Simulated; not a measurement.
# CH₄SeSn: single points with varied inputs, part 2 of 2

Gaussian basis; the settings change from run to run. Earlier steps stand in the parts before.

### Step 9. B2PLYP/ANO-RCC-VTZP

This run has atoms shaken by 0.03 Å.

Contents of in.yaml:

```yaml
crystal:
  periodic: [false, false, false]
  atoms:
    - {symbol: C, position_ang: [-0.668753, -0.450676, -0.664939]}
    - {symbol: Se, position_ang: [-0.349052, -1.712408, 0.832596]}
    - {symbol: Sn, position_ang: [0.696875, 0.531095, 0.580521]}
    - {symbol: H, position_ang: [-1.745223, -0.007038, -0.700419]}
    - {symbol: H, position_ang: [-0.326325, -0.821955, -1.630063]}
    - {symbol: H, position_ang: [0.161838, 1.770928, 1.572280]}
    - {symbol: H, position_ang: [2.340639, 0.566590, 0.095956]}
basis:
  gaussian: {orbitals: ANO-RCC-VTZP}
hamiltonian: {xc: {name: B2PLYP}}
output: {forces: true}
```

Run with:

```console
$ dft run in.yaml --threads 2 --pin off --events-out ev --progress --plain --max-ram 4352MiB
```

Output:

```text
Functional definition: B2PLYP
  name "B2PLYP"
  cite "Grimme, J. Chem. Phys. 124, 034108 (2006) doi:10.1063/1.2148954"
  cite "Becke, Phys. Rev. A 38, 3098 (1988) doi:10.1103/PhysRevA.38.3098"
  cite "Lee, Yang & Parr, Phys. Rev. B 37, 785 (1988) doi:10.1103/PhysRevB.37.785"
  parameter a = 0.53
  parameter c = 0.27
  exchange = (1 - a)*b88_x + a*exact_x
  correlation = (1 - c)*lyp_c + c*(mp2_os + mp2_ss)
1349 factors; integrals over basis functions are off by at most 9.5e-4 eV
mean field evaluation 1: about -235255.3240 eV, gradient 3.8e1 eV
mean field evaluation 2: about -235255.4110 eV, gradient 3.8e1 eV
mean field evaluation 4: about -235258.7854 eV, gradient 4.3e0 eV
mean field evaluation 8: about -235258.8225 eV, gradient 1.1e-1 eV
mean field evaluation 16: about -235258.8225 eV, gradient 7.0e-5 eV
mean field -235258.82253083 eV, -8645.6022638507 hartree, gradient 2.4e-6 eV, S^2 0.000000; 0 other end points of the search recorded, 0 dependent functions left out
28 core orbitals not correlated: weight in the atoms' cores, before any rotation towards them, 1.000 or more for the frozen orbitals, at most 0.000 for the correlated occupied ones
reference -235258.82273053 eV, -8645.6022711895 hartree; 19, 19 occupied and 150, 150 virtual orbitals, 1349 factors
second order -30.11193090 eV of doubles, -0.00000000 eV of singles
the calculation of the forces begins
Total energy: -235266.95295187 eV, -8645.9010513130 hartree
Relativity: scalar
Atom 0 at    -0.668753    -0.450676    -0.664939 Å, force    -2.296881     0.891490    -0.838073 eV/Å
Atom 1 at    -0.349052    -1.712408     0.832596 Å, force    -0.083691    -0.444003     0.321436 eV/Å
Atom 2 at     0.696875     0.531095     0.580521 Å, force     0.813616     0.320796    -0.099926 eV/Å
Atom 3 at    -1.745223    -0.007038    -0.700419 Å, force     2.044531    -0.971546     0.054648 eV/Å
Atom 4 at    -0.326325    -0.821955    -1.630063 Å, force    -0.126268     0.094043     0.247014 eV/Å
Atom 5 at     0.161838     1.770928     1.572280 Å, force    -0.038871     0.114174     0.150124 eV/Å
Atom 6 at     2.340639     0.566590     0.095956 Å, force    -0.312435    -0.004954     0.164776 eV/Å
Dipole moment:     0.119240     0.437682    -0.146105 e Å
```

Run time: 42 s. Hardware: 2 threads of Arm Neoverse V2, shared host; peak memory 0.82 GiB.

Largest force 2.602 eV/Å, dipole 2.29 D.

### Step 10. PBE/x2c-TZVPPall

Options: coordinates scaled by 0.96, a grid of angular degree 11.

Contents of in.yaml:

```yaml
crystal:
  periodic: [false, false, false]
  atoms:
    - {symbol: C, position_ang: [-0.680501, -0.409377, -0.672809]}
    - {symbol: Se, position_ang: [-0.341786, -1.624696, 0.776638]}
    - {symbol: Sn, position_ang: [0.671925, 0.532388, 0.511379]}
    - {symbol: H, position_ang: [-1.656638, -0.048098, -0.681546]}
    - {symbol: H, position_ang: [-0.354858, -0.771793, -1.592621]}
    - {symbol: H, position_ang: [0.180044, 1.701043, 1.528550]}
    - {symbol: H, position_ang: [2.240759, 0.555254, 0.086439]}
basis:
  gaussian: {orbitals: x2c-TZVPPall, final_grid: {core_spheres: 5, valence_spheres: 4, degree: 11}}
hamiltonian: {xc: {name: PBE}}
output: {forces: true}
```

Launched as before.

Output:

```text
Functional definition: PBE
  name "PBE"
  cite "Perdew, Burke & Ernzerhof, Phys. Rev. Lett. 77, 3865 (1996) doi:10.1103/PhysRevLett.77.3865"
  parent pbe
  parameter kappa = 0.804
  parameter beta = 0.06672455060314922
  exchange = pbe_x(kappa = kappa, mu = beta*pi^2/3)
  correlation = pbe_c(beta = beta)
1363 factors; their error is unknown
mean field evaluation 1: about -235264.0039 eV, gradient 7.2e1 eV
mean field evaluation 2: about -235227.0376 eV, gradient 1.2e2 eV
mean field evaluation 4: about -235275.6467 eV, gradient 9.6e0 eV
mean field evaluation 8: about -235275.8239 eV, gradient 1.2e-1 eV
mean field -235275.83813847 eV, -8646.2275758979 hartree, gradient 2.2e-5 eV, S^2 0.000000; 0 other end points of the search recorded, 0 dependent functions left out
the calculation of the forces begins
reference -235275.83817714 eV, -8646.2275773191 hartree; 47, 47 occupied and 148, 148 virtual orbitals, 1363 factors
Total energy: -235275.83817714 eV, -8646.2275773191 hartree
Relativity: scalar
Atom 0 at    -0.680501    -0.409377    -0.672809 Å, force    -0.594321    -0.020746    -0.832875 eV/Å
Atom 1 at    -0.341786    -1.624696     0.776638 Å, force    -0.418782    -2.505632     1.392031 eV/Å
Atom 2 at     0.671925     0.532388     0.511379 Å, force     1.110387     1.317624     0.539957 eV/Å
Atom 3 at    -1.656638    -0.048098    -0.681546 Å, force    -1.672015     0.706965     0.047743 eV/Å
Atom 4 at    -0.354858    -0.771793    -1.592621 Å, force     0.660896    -0.590353    -1.584956 eV/Å
Atom 5 at     0.180044     1.701043     1.528550 Å, force    -0.356422     0.998277     0.788264 eV/Å
Atom 6 at     2.240759     0.555254     0.086439 Å, force     1.270256     0.093865    -0.350163 eV/Å
Dipole moment:     0.084548     0.374677    -0.176876 e Å
```

It took 3.1 s on 2 threads of Arm Neoverse V2, shared host; peak memory 0.46 GiB.

Largest force 2.897 eV/Å, dipole 2.03 D.

### Step 11. All runs side by side

```tsv
level	charge	multiplicity	geometry	functions	energy (eV)	time
CAM-B3LYP/def2-SVP	0	1	relaxed	92	-72275.456	1.6 s
HSE06/STO-3G	0	1	scaled	54	-228015.552	1.5 s
revPBE0/ANO-RCC-VTZP	0	1	shaken	197	-235283.908	2.1 min
B2GP-PLYP/ANO-RCC-VTZP	0	1	relaxed	197	-235256.131	42 s
PBE-QIDH/x2c-TZVPPall	0	1	relaxed	195	-235248.885	63 s
HSE06/def2-TZVP	0	1	relaxed	153	-72274.235	11 s
PBE0-DH/def2-SVPD	1	2	scaled, point charge	125	-72243.441	22 s
B2PLYP/ANO-RCC-VTZP	0	1	shaken	197	-235266.953	42 s
PBE/x2c-TZVPPall	0	1	scaled	195	-235275.838	3.1 s
```

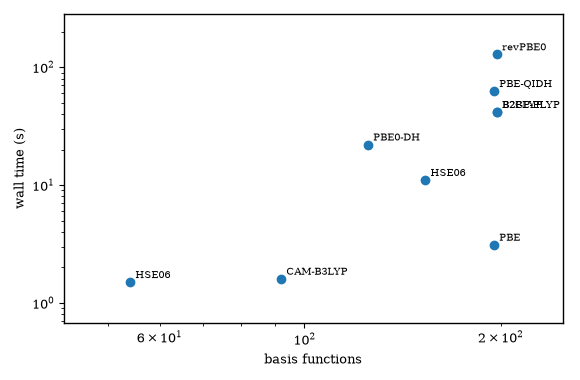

Wall time against the number of basis functions (shared host).

### Step 12. Outcome

What follows sums up all 2 parts.

```
                                         quantity                          value
                                             runs                              9
                                         quickest            HSE06/STO-3G, 1.5 s
                                          slowest  revPBE0/ANO-RCC-VTZP, 2.1 min
spread of total energies, same state and geometry                    162981.9 eV
                  dipole, same state and geometry                 2.42 to 2.51 D
```

What this shows: revPBE0/ANO-RCC-VTZP took 85 times as long as HSE06/STO-3G. The jobs differ in tasks and options as well as level. The totals spread over 162982 eV; they can't be compared across methods or bases. Some of these runs are scalar-relativistic and others not, which shifts the totals of all-electron atoms past neon by eV; core potentials, where a basis has them, take the core out of the total altogether. At the PBE0-D4/def2-TZVP geometry and in the same state, runs without warnings or point charges leave forces up to 0.34 eV/Å (PBE-QIDH/x2c-TZVPPall), against 6.3 eV/Å where the atoms were moved. At that geometry and state the dipole changes by 4 % between the lowest and highest value.
